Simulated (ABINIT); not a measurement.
# GaP (F-43m): a self-consistent loop beyond G0W0, cycle by cycle, part 2 of 2

How far does self-consistency move the gap of GaP (F-43m)?

ABINIT 10.8.3; PBE and many-body steps on it, plane waves. Known limits of the many-body steps: not at the basis limit; no spin-orbit coupling; coarse k mesh.

So far. Step 17 (Self-consistent COHSEX, cycle 5): Against the cycle before, the gap moves by −0.041 eV.

## 18. Screening, 4×4×4 mesh, 78 bands, screening to 136.1 eV

This step: RPA screening on PBE, plane waves, norm-conserving pseudopotentials.

File run.abi:

```
acell 3*1.0 Angstrom
rprim 
  0.000000000000 2.725250000000 2.725250000000
  2.725250000000 0.000000000000 2.725250000000
  2.725250000000 2.725250000000 0.000000000000
ntypat 2
znucl 31 15
natom 2
typat 1 2
xred 
  0.000000000000 0.000000000000 0.000000000000
  0.250000000000 0.250000000000 0.250000000000
pp_dirpath "pseudos"
pseudos "Ga.upf, P.upf"
ecut 45
ngkpt 4 4 4
nshiftk 1
shiftk 0 0 0
kptopt 1
chksymbreak 0
istwfk *1
occopt 1
irdwfk 1
optdriver 3
nband 78
ecuteps 5
inclvkb 2
awtr 1
symchi 1
gwcalctyp 27
nfreqre 1
nfreqim 0
mbpt_sciss 1.596 eV
nqptdm 1
qptdm 
  0 0 0
indata_prefix "in"
outdata_prefix "out"
tmpdata_prefix "tmp"
```

Launch:

```console
> OMP_NUM_THREADS=1 mpirun -n 8 abinit run.abi > log
```

Wall time 3.9 s (8 MPI ranks of Intel Xeon Platinum 8488C (Sapphire Rapids), shared host); peak memory 1.1 GiB.

This step gave:

```yaml
eps_infinity_with_local_fields_on_this_mesh_along_the_program_s_q_direction: 12.69
the_same_without_local_fields: 13.62
plasma_frequency: 29.76 eV
plane_waves_in_the_screening_matrix: 137
```

This screening uses the functional's bands under a rigid shift, the mean opening of the cycle before.

## 19. Screening, 4×4×4 mesh, 78 bands, screening to 136.1 eV

This step: RPA screening on PBE from quasiparticle energies and orbitals, plane waves, norm-conserving pseudopotentials.

run.abi: that of step 18 with these lines changed.

```diff
@@ -32,6 +32,12 @@
 nfreqim 0
-mbpt_sciss 1.596 eV
-nqptdm 1
+irdqps 1
+nqptdm 7
 qptdm 
-  0 0 0
+  0.2500000000 0.0000000000 0.0000000000
+  0.5000000000 0.0000000000 0.0000000000
+  0.2500000000 0.2500000000 0.0000000000
+  0.5000000000 0.2500000000 0.0000000000
+  -0.2500000000 0.2500000000 0.0000000000
+  0.5000000000 0.5000000000 0.0000000000
+  -0.2500000000 0.5000000000 0.2500000000
 indata_prefix "in"
```

File mrgscr.stdin:

```
2
merged
q0_SCR
out_SCR
1
```

Launch:

```console
> OMP_NUM_THREADS=1 mpirun -n 8 abinit run.abi > log; mrgscr < mrgscr.stdin
```

It took 9.5 s on 8 MPI ranks; peak memory 1.3 GiB; 74 s of CPU time.

Numbers from this step:

```
plasma frequency                    : 29.76 eV
plane waves in the screening matrix : 137
```

This screening reads the quasiparticle levels of the cycle before.

## 20. Self-consistent COHSEX, cycle 6

This step: self-consistent COHSEX on PBE, plane waves, norm-conserving pseudopotentials.

run.abi: that of step 19 with these lines changed.

```diff
@@ -23,14 +23,10 @@
 irdwfk 1
-optdriver 3
+optdriver 4
 nband 78
-ecuteps 5
-inclvkb 2
-awtr 1
-symchi 1
 gwcalctyp 27
-nfreqre 1
-nfreqim 0
-irdqps 1
-nqptdm 7
-qptdm 
+ecutsigx 45
+symsigma 0
+nkptgw 8
+kptgw 
+  0.0000000000 0.0000000000 0.0000000000
   0.2500000000 0.0000000000 0.0000000000
@@ -42,2 +38,15 @@
   -0.2500000000 0.5000000000 0.2500000000
+bdgw 
+  11 23
+  11 23
+  11 23
+  11 23
+  11 23
+  11 23
+  11 23
+  11 23
+ecuteps 5
+irdscr 1
+irdqps 1
+rhoqpmix 0.3
 indata_prefix "in"
```

Launch:

```console
> OMP_NUM_THREADS=1 mpirun -n 8 abinit run.abi > log
```

It took 34 s on 8 MPI ranks; peak memory 2.4 GiB; 4.5 min of CPU time.

Numbers from this step:

| Property | Result |
| --- | --- |
| quasiparticle gap on the mesh | 2.98 eV |
| gap of the density functional on the mesh | 1.653 eV |
| k of the valence top | 0, 0, 0 |
| k of the conduction bottom | 0.5, 0.5, 0 |
| least direct quasiparticle gap on the computed points | 3.328 eV |

Against the cycle before, the gap moves by −0.021 eV.

## 21. Screening, 4×4×4 mesh, 78 bands, screening to 136.1 eV

This step: RPA screening on PBE, plane waves, norm-conserving pseudopotentials.

File run.abi:

```
acell 3*1.0 Angstrom
rprim 
  0.000000000000 2.725250000000 2.725250000000
  2.725250000000 0.000000000000 2.725250000000
  2.725250000000 2.725250000000 0.000000000000
ntypat 2
znucl 31 15
natom 2
typat 1 2
xred 
  0.000000000000 0.000000000000 0.000000000000
  0.250000000000 0.250000000000 0.250000000000
pp_dirpath "pseudos"
pseudos "Ga.upf, P.upf"
ecut 45
ngkpt 4 4 4
nshiftk 1
shiftk 0 0 0
kptopt 1
chksymbreak 0
istwfk *1
occopt 1
irdwfk 1
optdriver 3
nband 78
ecuteps 5
inclvkb 2
awtr 1
symchi 1
gwcalctyp 27
nfreqre 1
nfreqim 0
mbpt_sciss 1.581 eV
nqptdm 1
qptdm 
  0 0 0
indata_prefix "in"
outdata_prefix "out"
tmpdata_prefix "tmp"
```

Wall time 4 s (8 MPI ranks); peak memory 1.1 GiB; 30 s of CPU time.

This step gave:

```yaml
eps_infinity_with_local_fields_on_this_mesh_along_the_program_s_q_direction: 12.72
the_same_without_local_fields: 13.66
plasma_frequency: 29.76 eV
plane_waves_in_the_screening_matrix: 137
```

This screening uses the functional's bands under a rigid shift, the mean opening of the cycle before.

## 22. Screening, 4×4×4 mesh, 78 bands, screening to 136.1 eV

This step: RPA screening on PBE from quasiparticle energies and orbitals, plane waves, norm-conserving pseudopotentials.

run.abi: that of step 21 with these lines changed.

```diff
@@ -32,6 +32,12 @@
 nfreqim 0
-mbpt_sciss 1.581 eV
-nqptdm 1
+irdqps 1
+nqptdm 7
 qptdm 
-  0 0 0
+  0.2500000000 0.0000000000 0.0000000000
+  0.5000000000 0.0000000000 0.0000000000
+  0.2500000000 0.2500000000 0.0000000000
+  0.5000000000 0.2500000000 0.0000000000
+  -0.2500000000 0.2500000000 0.0000000000
+  0.5000000000 0.5000000000 0.0000000000
+  -0.2500000000 0.5000000000 0.2500000000
 indata_prefix "in"
```

mrgscr.stdin is that of step 19.

Launch:

```console
> OMP_NUM_THREADS=1 mpirun -n 8 abinit run.abi > log; mrgscr < mrgscr.stdin
```

The job ended after 9.6 s (8 MPI ranks; peak memory 1.3 GiB; 75 s of CPU time).

This step gave:

| Quantity | Value |
| --- | --- |
| plasma frequency | 29.76 eV |
| plane waves in the screening matrix | 137 |

This screening reads the quasiparticle levels of the cycle before.

## 23. Self-consistent COHSEX, cycle 7

This step: self-consistent COHSEX on PBE, plane waves, norm-conserving pseudopotentials.

run.abi: that of step 22 with these lines changed.

```diff
@@ -23,14 +23,10 @@
 irdwfk 1
-optdriver 3
+optdriver 4
 nband 78
-ecuteps 5
-inclvkb 2
-awtr 1
-symchi 1
 gwcalctyp 27
-nfreqre 1
-nfreqim 0
-irdqps 1
-nqptdm 7
-qptdm 
+ecutsigx 45
+symsigma 0
+nkptgw 8
+kptgw 
+  0.0000000000 0.0000000000 0.0000000000
   0.2500000000 0.0000000000 0.0000000000
@@ -42,2 +38,15 @@
   -0.2500000000 0.5000000000 0.2500000000
+bdgw 
+  11 23
+  11 23
+  11 23
+  11 23
+  11 23
+  11 23
+  11 23
+  11 23
+ecuteps 5
+irdscr 1
+irdqps 1
+rhoqpmix 0.3
 indata_prefix "in"
```

Launch:

```console
> OMP_NUM_THREADS=1 mpirun -n 8 abinit run.abi > log
```

It took 34 s on 8 MPI ranks; peak memory 2.4 GiB.

This step gave:

```yaml
quasiparticle_gap_on_the_mesh: 2.97 eV
gap_of_the_density_functional_on_the_mesh: 1.653 eV
k_of_the_valence_top: 0, 0, 0
k_of_the_conduction_bottom: 0.5, 0.5, 0
least_direct_quasiparticle_gap_on_the_computed_points: 3.321 eV
```

Against the cycle before, the gap moves by −0.010 eV.

## 24. Side by side

Times are wall times on 8 MPI ranks of Intel Xeon Platinum 8488C (Sapphire Rapids), shared host, good to a factor of about two. A run's time includes the screening step that it read.

| run | mesh | bands | screening cutoff (eV) | DFT gap (eV) | gap on the mesh (eV) | direct (eV) | ε∞ used | time |
| --- | --- | --- | --- | --- | --- | --- | --- | --- |
| G0W0 | 4×4×4 | 78 | 136.1 | 1.653 | 2.174 | 2.680 | 18.11 | 15 s |
| self-consistent COHSEX, cycle 1 | 4×4×4 | 78 | 136.1 | 1.653 | 2.827 | 3.069 | 18.11 | 43 s |
| self-consistent COHSEX, cycle 2 | 4×4×4 | 78 | 136.1 | 1.653 | 3.097 | 3.368 | 13.30 | 46 s |
| self-consistent COHSEX, cycle 3 | 4×4×4 | 78 | 136.1 | 1.653 | 3.094 | 3.399 | 12.63 | 47 s |
| self-consistent COHSEX, cycle 4 | 4×4×4 | 78 | 136.1 | 1.653 | 3.042 | 3.371 | 12.57 | 47 s |
| self-consistent COHSEX, cycle 5 | 4×4×4 | 78 | 136.1 | 1.653 | 3.001 | 3.344 | 12.63 | 47 s |
| self-consistent COHSEX, cycle 6 | 4×4×4 | 78 | 136.1 | 1.653 | 2.980 | 3.328 | 12.69 | 47 s |
| self-consistent COHSEX, cycle 7 | 4×4×4 | 78 | 136.1 | 1.653 | 2.970 | 3.321 | 12.72 | 48 s |

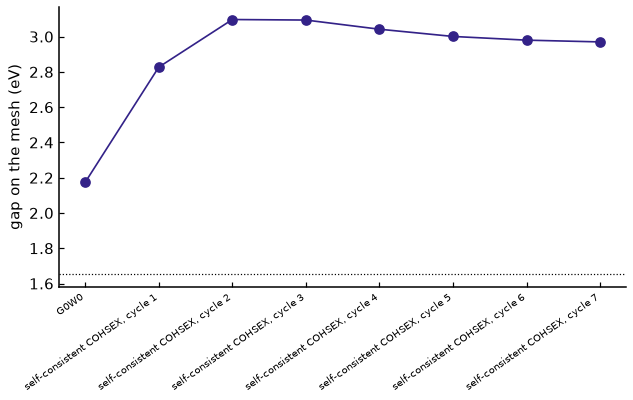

The gap through the cycles; the dotted line is the starting gap.

## 25. Summary of results

| Quantity | Value |
| --- | --- |
| G0W0 | 2.174 eV |
| self-consistent COHSEX, cycle 1 | 2.827 eV |
| self-consistent COHSEX, cycle 2 | 3.097 eV |
| self-consistent COHSEX, cycle 3 | 3.094 eV |
| self-consistent COHSEX, cycle 4 | 3.042 eV |
| self-consistent COHSEX, cycle 5 | 3.001 eV |
| self-consistent COHSEX, cycle 6 | 2.980 eV |
| self-consistent COHSEX, cycle 7 | 2.970 eV |
| known limits | not at the basis limit; no spin-orbit coupling; coarse k mesh |

**Reading.** Only the bands that the input lists are updated; the others, empty or deep, keep the functional's energies or take a rigid shift. Self-consistent COHSEX ends at 2.97 eV, +0.80 eV from G0W0, after 7 cycles that took 5.2 min beside the first screening; the last moved the gap by 0.010 eV. Against experiment, by self-consistent COHSEX, cycle 7: the gap of 2.97 eV lies +0.72 eV from the measured 2.25 ± 0.04 eV (indirect, 300 K, on Si, 2020). These are gaps on the mesh, at modest bands and cutoff. The calculation has static nuclei and no excitons; a measured gap holds zero-point and thermal motion, which mostly lowers it. Bands and cutoff are finite, so the gap is not at the basis limit. The miss can reach some tenths of an eV and take either sign; the mesh is an error of its own. A denser mesh or path gives a starting gap of 1.59 eV: the GW mesh misses a band edge, so its gaps are not the fundamental one. The 4×4×4 mesh is coarse for this cell, which bears on the long-range parts of exchange and screening. In the updated screening the q = 0 part is built from Kohn-Sham bands under a rigid shift, the other q from the quasiparticle levels. The many-body steps are scalar-relativistic: spin-orbit coupling is not in them.

[Paths, hosts, dates, memory and timing lines, banners, echoed tables and standing remarks are left out of the program output.]

[Logs are printed without paths, hosts, clocks, repeated set-up lines and the standing remarks that a program may print on its own settings, such as how far it seeks lower states.]

[Runs of the session that timed out or met a known fault of the program may be left out.]

[Hosts, paths, dates, database ids (printed as entryN), source tags and the programs' standing remarks are cut or masked in the printed files.]

[G0W0 gaps are taken among the corrected bands and points alone; a level outside them can change the order at an edge.]

[Where the unnamed code stands beside ABINIT at settings called matched, ABINIT's density can come from a denser mesh and the files from another edition; pairs whose starting gaps differed by over 0.03 eV were left out, so agreement reads better than it is.]
